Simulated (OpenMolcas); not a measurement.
# CH3Cl (chloromethane) at HF/6-311++G(2d,2p)

Aim: the vertical electron affinity of CH3Cl (chloromethane) at HF/6-311++G(2d,2p), from 2 runs. 

Program for the calculation: OpenMolcas 26.06.

**The experiment to reproduce.**

NIST CCCBDB quotes, for the gas: dipole moment 1.87 D.

The runs below are set against these values where they give the same quantity.

**1. The system as given**

The species is CH3Cl (5 atoms), meant as a singlet with charge 0. SMILES: `CCl`. The shape is that of a PBE0-D4/def2-TZVP optimisation.

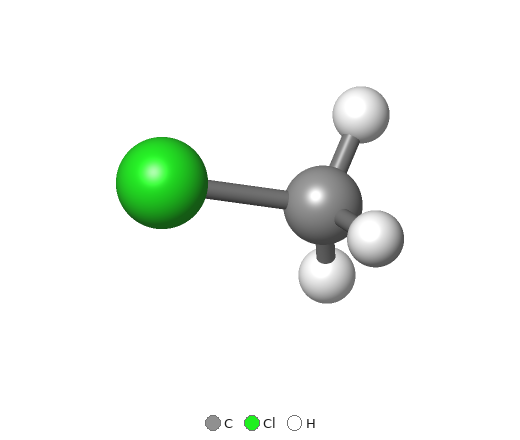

The structure, seen from a chosen angle (carbon grey, chlorine green, hydrogen white).

**2. Energy and gradient at HF/6-311++G(2d,2p)**

The input, geom.xyz:

```xyz
5

C     -0.120900     0.010000     0.051300
Cl     1.469400    -0.290800    -0.672500
H     -0.284800    -0.715400     0.844700
H     -0.880000    -0.097100    -0.720100
H     -0.133800     1.019700     0.455100
```

The input, job.input:

```
&GATEWAY
BasLib=$CurrDir
Coord=geom.xyz
Basis=6-311ppG2d2p
Group=NoSym
&SEWARD
&SCF
PrOrbitals=1 1
&ALASKA
```

The basis set 6-311++G(2d,2p) is read from a file made from the Basis Set Exchange's data (not shown).

Command:

```console
$ export MOLCAS_MEM=1860
$ pymolcas job.input > job.log
```

Log (excerpt; [...] marks lines left out):

```text
--- Start Module: gateway ---
[...]
--- Stop Module: gateway /rc=_RC_ALL_IS_WELL_ ---
[...]
      Basis functions           92
[...]
--- Start Module: scf ---
[...]
       Convergence after  10 Iterations
[...]
::    Total SCF energy                               -499.1365928290
[...]
      Total spin, S                                     0.0000000000
[...]
      Total electronic charge=   26.000000
      Total            charge=   -0.000000
[...]
      Dipole Moment (debye):
      Origin of the operator (angstrom)=    0.9726   -0.1968   -0.4464
                   X= -1.8991E+00               Y=  3.5925E-01               Z=  8.6434E-01           Total=  2.1173E+00
      Quadrupole Moment (debye*angstrom):
[...]
--- Stop Module: scf /rc=_RC_ALL_IS_WELL_ ---
[...]
--- Start Module: alaska ---
[...]
 *              Molecular gradients               *
 **************************************************
  Irreducible representation: a
 ------------------------------------------------------------------------------------------
                              X                       Y                       Z
 ------------------------------------------------------------------------------------------
  C1                1.42418916736657E-02   -2.74094223884114E-03   -6.42519984859069E-03
  CL2              -6.06760287080910E-03    1.15436441156214E-03    2.76034192104202E-03
  H3               -1.58459199828598E-03   -5.46996072628048E-03    6.20207922486804E-03
  H4               -6.16363646001261E-03   -7.54823157011808E-04   -5.77743519395968E-03
  H5               -4.26060344552837E-04    7.81136171057506E-03    3.24021389664231E-03
 ------------------------------------------------------------------------------------------
--- Stop Module: alaska /rc=_RC_ALL_IS_WELL_ ---
[...]
```

It took 7.5 s on 1 thread of Arm Neoverse V1, shared host; peak memory 0.51 GiB.

**3. The doublet anion, same level**

geom.xyz is that of step 2.

The input, job.input:

```
* CH3Cl Hartree-Fock
>>> EXPORT MOLCAS_PRINT=2

&gateway
  baslib = $CurrDir
  coord = geom.xyz
  basis = 6-311ppG2d2p
  group = NoSym

&seward

&scf
  uhf
  charge = -1
  spin = 2
  prorbitals = 1 1

&alaska
```

The basis set 6-311++G(2d,2p) is read from a file made from the Basis Set Exchange's data (not shown).

Command:

```console
$ export MOLCAS_MEM=1860
$ pymolcas job.input > job.log
```

Log (excerpt; [...] marks lines left out):

```text
--- Start Module: gateway ---
[...]
--- Stop Module: gateway /rc=_RC_ALL_IS_WELL_ ---
[...]
      Basis functions           92
[...]
--- Start Module: scf ---
[...]
       Convergence after  17 Iterations
[...]
::    Total SCF energy                               -499.0994652496
[...]
      Total spin, S                                     0.5001288290
[...]
      Total electronic charge=   27.000000
      Total            charge=   -1.000000
[...]
      Dipole Moment (debye):
      Origin of the operator (angstrom)=    0.9726   -0.1968   -0.4464
                   X=  8.1682E+00               Y= -1.5450E+00               Z= -3.7173E+00           Total=  9.1063E+00
      Center of Charge (angstrom)
[...]
--- Stop Module: scf /rc=_RC_ALL_IS_WELL_ ---
[...]
--- Start Module: alaska ---
[...]
 *              Molecular gradients               *
 **************************************************
  Irreducible representation: a
 ------------------------------------------------------------------------------------------
                              X                       Y                       Z
 ------------------------------------------------------------------------------------------
  C1                2.05806402038453E-02   -3.94016625097660E-03   -9.31022819084015E-03
  CL2              -1.40239829516311E-02    2.65958247396370E-03    6.38148932489369E-03
  H3               -9.01559675254959E-04   -6.33516922781308E-03    6.59057742893276E-03
  H4               -6.05950999603611E-03   -1.01862226689203E-03   -6.91146541585219E-03
  H5                4.04412419168675E-04    8.63437527170197E-03    3.24962685293095E-03
 ------------------------------------------------------------------------------------------
--- Stop Module: alaska /rc=_RC_ALL_IS_WELL_ ---
[...]
```

It took 11 s on 1 thread of Arm Neoverse V1, shared host; peak memory 0.51 GiB.

**4. Results**

Level: HF/6-311++G(2d,2p).

| quantity | value |
| --- | --- |
| singlet CH3Cl: total energy | -499.13659 Eh |
| singlet CH3Cl: dipole moment | 2.12 D |
| singlet CH3Cl: HOMO energy | -11.84 eV |
| singlet CH3Cl: LUMO energy | 1.05 eV |
| singlet CH3Cl: HOMO–LUMO gap | 12.89 eV |
| singlet CH3Cl: largest force on an atom | 0.816 eV/Å |
| doublet anion: total energy | -499.09947 Eh |
| doublet anion: HOMO energy (highest over α and β) | 0.97 eV |
| doublet anion: LUMO energy (lowest over α and β) | 4.57 eV |
| doublet anion: ⟨S²⟩ | 0.750 |
| doublet anion: largest force on an atom | 1.179 eV/Å |
| vertical electron affinity (to the doublet anion) | -1.010 eV |

The anion lies 1.01 eV (97 kJ/mol) above the neutral: the electron isn't bound at this level, and such a value depends on the basis. Hartree–Fock misses the correlation that binds many anions. The largest force (singlet CH3Cl) is 0.82 eV/Å: the shape isn't a stationary point for this species at this level. At HF/6-311++G(2d,2p): The measured dipole moment is 1.87 D (NIST CCCBDB); the computed value is 0.25 D (13 %) too high. The HOMO (doublet anion) lies at positive energy, 0.97 eV: the electron is unbound at this level or held by a compact basis; values depend on the basis.
